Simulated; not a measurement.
# CsCdBr₃: zone-centre modes as displacements

CsCdBr₃ in the cubic space group Pm3̄m. Drawn are three of the zone-centre modes. The arrows give direction and relative size of each atom's displacement. Modes computed with LDA by linear response.

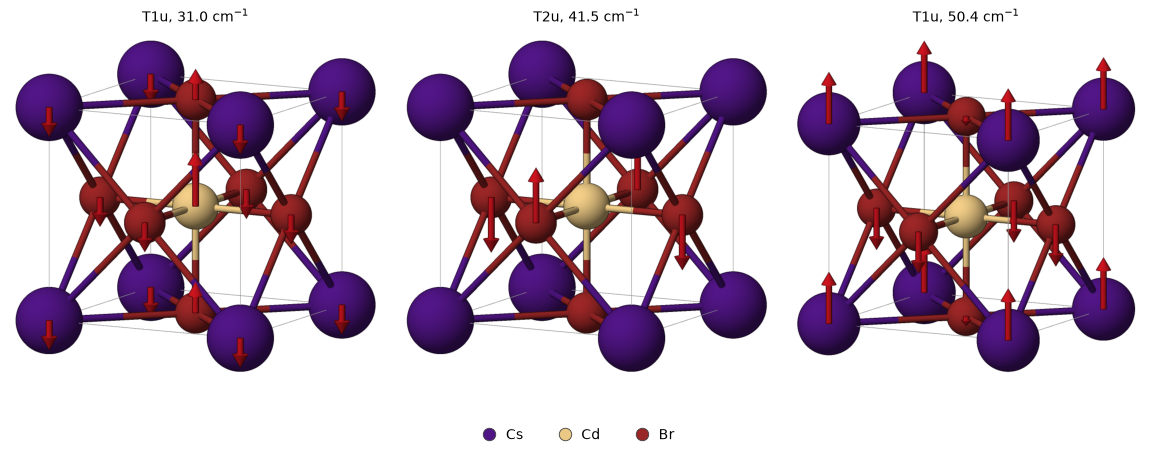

The T1u mode at 31.0 cm⁻¹ is threefold, so the motion can also point elsewhere; in it Cd has 51 % of the kinetic energy. The T2u mode at 41.5 cm⁻¹ is threefold, so the motion can also point elsewhere; in it the Cs atom and the Cd atom stay at rest and the Br atoms move. The T1u mode at 50.4 cm⁻¹ is threefold, so the motion can also point elsewhere; in it Cs has 55 % of the kinetic energy. The electric field that a polar vibration sets up near the zone centre splits off a longitudinal mode at a higher frequency, which isn't drawn here.

The run (DFPT phonons and Raman tensors, LDA, CsCdBr3, 5 atoms, k-mesh 4×4×4, cutoff 1278.9 eV) took 4.6 min on 8 threads of Arm Neoverse V2, shared host.
